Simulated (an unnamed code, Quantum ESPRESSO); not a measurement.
# CsI (Pm-3m): converging a phonon run, part 4 of 5

Wanted: convergence of the phonon frequencies of CsI (Pm-3m).

Quantum ESPRESSO 7.5; DFT PBEsol, scalar-relativistic, plane waves, PseudoDojo norm-conserving pseudopotentials.

So far. Step 17 (Linear response at Γ, ecutrho 420 Ry): The highest optical mode without the LO-TO term lies at 57.8 cm⁻¹, +0.0 from the run before. Step 19 (Zone-centre response, ecutrho 560 Ry): The highest optical mode without the LO-TO term lies at 57.8 cm⁻¹, +0.0 from the run before. The relaxed cell has a = 4.508 Å (conventional setting).

### Step 20. Ground state, ecutrho 700 Ry

The input, scf.in:

```
 &control
    calculation='scf',
    prefix='x',
    outdir='./tmp',
    pseudo_dir='./pseudo',
    tprnfor=.true.,
    tstress=.true.,
 /
 &system
    ibrav=1,
    celldm(1)=8.51871082,
    nat=2,
    ntyp=2,
    ecutwfc=70.0,
    ecutrho=700.0,
    occupations='fixed',
    nbnd=10,
 /
 &electrons
    conv_thr=1.0d-12,
    mixing_beta=0.7,
    electron_maxstep=100,
 /
ATOMIC_SPECIES
 Cs    132.9055  Cs.upf
 I     126.9045  I.upf
ATOMIC_POSITIONS crystal
 Cs     0.000000000   0.000000000   0.000000000
 I      0.500000000   0.500000000   0.500000000
K_POINTS automatic
 4 4 4 0 0 0
```

On the command line:

```sh
> OMP_NUM_THREADS=1 mpirun -n 2 pw.x -nk 2 -in scf.in > scf.out
```

What it wrote:

```text
[banners, grids, parts of the stress and lines that vanish by symmetry left out]
[banner, memory and clock lines left out]
Program PWSCF v.7.5

[...]
kinetic-energy cutoff     =      70.0000  Ry
     charge density cutoff     =     700.0000  Ry
     scf convergence threshold =      1.0E-12
[...]
Exchange-correlation= PBESOL
                           (   1   4  10   8   0   0   0)
[...]
48 Sym. Ops., with inversion, found
[...]
number of k points=    10
[...]
End of self-consistent calculation
[...]
highest occupied, lowest unoccupied level (ev):     3.3615    7.1984
!    total energy              =     -72.87156034 Ry
[...]
convergence has been achieved in  11 iterations
[...]
atom    1 type  1   force =     0.00000000    0.00000000    0.00000000
     atom    2 type  2   force =     0.00000000    0.00000000    0.00000000
     Total force =     0.000000     Total SCF correction =     0.000000
[...]
total   stress  (Ry/bohr**3)                   (kbar)     P=       -0.01
[...]
XML data file, charge density, pseudopotentials, collected wavefunctions
```

### Step 21. Linear response at Γ, ecutrho 700 Ry

It starts from a fresh copy of the ground state of step 20.

The input, ph.in:

```
phonons
 &inputph
    prefix='x',
    outdir='./tmp',
    fildyn='s.dyn',
    tr2_ph=1.0d-18,
    epsil=.true.,
 /
0.000000000000 0.000000000000 0.000000000000
```

On the command line:

```sh
> OMP_NUM_THREADS=1 mpirun -n 2 ph.x -nk 2 -in ph.in > ph.out
```

What it wrote:

```text
[banners, grids, parts of the stress and lines that vanish by symmetry left out]
[banner, memory and clock lines left out]
Program PHONON v.7.5

[...]
Exchange-correlation= PBESOL
                           (   1   4  10   8   0   0   0)
[...]
kinetic-energy cut-off    =      70.0000  Ry
     charge density cut-off    =     700.0000  Ry
     convergence threshold     =      1.0E-18
[...]
Exchange-correlation= PBESOL
                           (   1   4  10   8   0   0   0)
[...]
q = (   0.0000000   0.0000000   0.0000000 )
     49 Sym.Ops. (with q -> -q+G )
     G cutoff = 1286.7259  ( 193511 G-vectors)     FFT grid: ( 72, 72, 72)
     G cutoff =  514.6904  (  48885 G-vectors)  smooth grid: ( 45, 45, 45)
     number of k points=    10
[...]
Mode symmetry, O_h (m-3m)  point group:
[...]
Dielectric constant
[...]
End of electric fields calculation
          Dielectric constant in cartesian axis
[...]
Ey  (        0.00000        1.32409        0.00000 )
      Ez  (        0.00000        0.00000        1.32409 )
           atom    2  I     Mean Z*:       -1.38365
      Ex  (       -1.38365        0.00000        0.00000 )
      Ey  (        0.00000       -1.38365        0.00000 )
      Ez  (        0.00000        0.00000       -1.38365 )
          Effective charges Sum: Mean:       -0.05957
[...]
Effective charges (d Force / dE) in cartesian axis with asr applied:
           atom    1  Cs    Mean Z*:        1.35387
[...]
atom    2  I     Mean Z*:       -1.35387
[...]
q = (    0.000000000   0.000000000   0.000000000 )
[...]
freq (    1) =      -0.040278 [THz] =      -1.343518 [cm-1]
     freq (    2) =      -0.040278 [THz] =      -1.343518 [cm-1]
     freq (    3) =      -0.040278 [THz] =      -1.343518 [cm-1]
     freq (    4) =       1.733376 [THz] =      57.819190 [cm-1]
     freq (    5) =       1.733376 [THz] =      57.819190 [cm-1]
     freq (    6) =       1.733376 [THz] =      57.819190 [cm-1]
[...]
Mode symmetry, O_h (m-3m)  point group:
     freq (   1-   3) =         -1.3  [cm-1]   --> T_1u G_15  G_4- I
     freq (   4-   6) =         57.8  [cm-1]   --> T_1u G_15  G_4- I
```

The highest optical mode without the LO-TO term lies at 57.8 cm⁻¹, +0.0 from the run before.

### Step 22. Ground state, ecutrho 840 Ry

Changes to scf.in since step 20:

```diff
@@ -14,3 +14,3 @@
     ecutwfc=70.0,
-    ecutrho=700.0,
+    ecutrho=840.0,
     occupations='fixed',
```

On the command line:

```sh
> OMP_NUM_THREADS=1 mpirun -n 2 pw.x -nk 2 -in scf.in > scf.out
```

What it wrote:

```text
[banners, grids, parts of the stress and lines that vanish by symmetry left out]
[banner, memory and clock lines left out]
Program PWSCF v.7.5

[...]
kinetic-energy cutoff     =      70.0000  Ry
     charge density cutoff     =     840.0000  Ry
     scf convergence threshold =      1.0E-12
[...]
Exchange-correlation= PBESOL
                           (   1   4  10   8   0   0   0)
[...]
48 Sym. Ops., with inversion, found
[...]
number of k points=    10
[...]
End of self-consistent calculation
[...]
highest occupied, lowest unoccupied level (ev):     3.3615    7.1984
!    total energy              =     -72.87156034 Ry
[...]
convergence has been achieved in  11 iterations
[...]
atom    1 type  1   force =     0.00000000    0.00000000    0.00000000
     atom    2 type  2   force =     0.00000000    0.00000000    0.00000000
     Total force =     0.000000     Total SCF correction =     0.000000
[...]
total   stress  (Ry/bohr**3)                   (kbar)     P=       -0.01
[...]
XML data file, charge density, pseudopotentials, collected wavefunctions
```

### Step 23. Linear response at Γ, ecutrho 840 Ry

It starts from a fresh copy of the ground state of step 22.

ph.in is that of step 21.

On the command line:

```sh
> OMP_NUM_THREADS=1 mpirun -n 2 ph.x -nk 2 -in ph.in > ph.out
```

What it wrote:

```text
[banners, grids, parts of the stress and lines that vanish by symmetry left out]
[banner, memory and clock lines left out]
Program PHONON v.7.5

[...]
Exchange-correlation= PBESOL
                           (   1   4  10   8   0   0   0)
[...]
kinetic-energy cut-off    =      70.0000  Ry
     charge density cut-off    =     840.0000  Ry
     convergence threshold     =      1.0E-18
[...]
Exchange-correlation= PBESOL
                           (   1   4  10   8   0   0   0)
[...]
q = (   0.0000000   0.0000000   0.0000000 )
     49 Sym.Ops. (with q -> -q+G )
     G cutoff = 1544.0711  ( 254127 G-vectors)     FFT grid: ( 80, 80, 80)
     G cutoff =  514.6904  (  48885 G-vectors)  smooth grid: ( 45, 45, 45)
     number of k points=    10
[...]
Mode symmetry, O_h (m-3m)  point group:
[...]
Dielectric constant
[...]
End of electric fields calculation
          Dielectric constant in cartesian axis
[...]
Ey  (        0.00000        1.32409        0.00000 )
      Ez  (        0.00000        0.00000        1.32409 )
           atom    2  I     Mean Z*:       -1.38365
      Ex  (       -1.38365        0.00000        0.00000 )
      Ey  (        0.00000       -1.38365        0.00000 )
      Ez  (        0.00000        0.00000       -1.38365 )
          Effective charges Sum: Mean:       -0.05957
[...]
Effective charges (d Force / dE) in cartesian axis with asr applied:
           atom    1  Cs    Mean Z*:        1.35387
[...]
atom    2  I     Mean Z*:       -1.35387
[...]
q = (    0.000000000   0.000000000   0.000000000 )
[...]
freq (    1) =      -0.037951 [THz] =      -1.265907 [cm-1]
     freq (    2) =      -0.037951 [THz] =      -1.265907 [cm-1]
     freq (    3) =      -0.037951 [THz] =      -1.265907 [cm-1]
     freq (    4) =       1.733427 [THz] =      57.820917 [cm-1]
     freq (    5) =       1.733427 [THz] =      57.820917 [cm-1]
     freq (    6) =       1.733427 [THz] =      57.820917 [cm-1]
[...]
Mode symmetry, O_h (m-3m)  point group:
     freq (   1-   3) =         -1.3  [cm-1]   --> T_1u G_15  G_4- I
     freq (   4-   6) =         57.8  [cm-1]   --> T_1u G_15  G_4- I
```

The highest optical mode without the LO-TO term lies at 57.8 cm⁻¹, +0.0 from the run before.

### Step 24. The series together: ecutrho/ecutwfc

No sum rule. Series, by row:

```
ecutrho/ecutwfc  mode 1 (cm⁻¹)  mode 2 (cm⁻¹)  mode 3 (cm⁻¹)  mode 4 (cm⁻¹)  mode 5 (cm⁻¹)  mode 6 (cm⁻¹)  mean ε∞  pressure (GPa)
              4          -1.74          -1.74          -1.74          57.81          57.81          57.81     3.59               0
              6          -1.53          -1.53          -1.53          57.81          57.81          57.81     3.59               0
              8          -1.34          -1.34          -1.34          57.82          57.82          57.82     3.59               0
             10          -1.34          -1.34          -1.34          57.82          57.82          57.82     3.59               0
             12          -1.27          -1.27          -1.27          57.82          57.82          57.82     3.59               0
```

Shifts of the modes along the series. Table of frequency less that of the tightest run, optical mode 1 by ecutrho/ecutwfc:

```
ecutrho/ecutwfc  frequency less that of the tightest run, optical mode 1 (cm⁻¹)
           4.00                                                           -0.01
           6.00                                                           -0.01
           8.00                                                               0
          10.00                                                               0
          12.00                                                               0
```

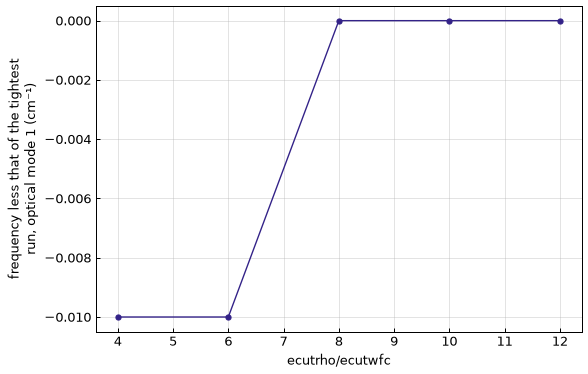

Frequency less that of the tightest run, optical mode 1, plotted against ecutrho/ecutwfc.

The optical modes lie up to 0.0 cm⁻¹ from the reference run of the series, and 0.00 cm⁻¹ in the run next to it. These are the frequencies of ph.x before the sum rule.

[end of part 4 of 5]

[Host names and launcher messages were left out of these logs when they were recorded.]

[Logs are printed without paths, hosts, clocks, repeated set-up lines and the standing remarks that a program may print on its own settings, such as how far it seeks lower states.]

[Hosts, paths, dates, database ids (printed as entryN), source tags and the programs' standing remarks are cut or masked in the printed files.]
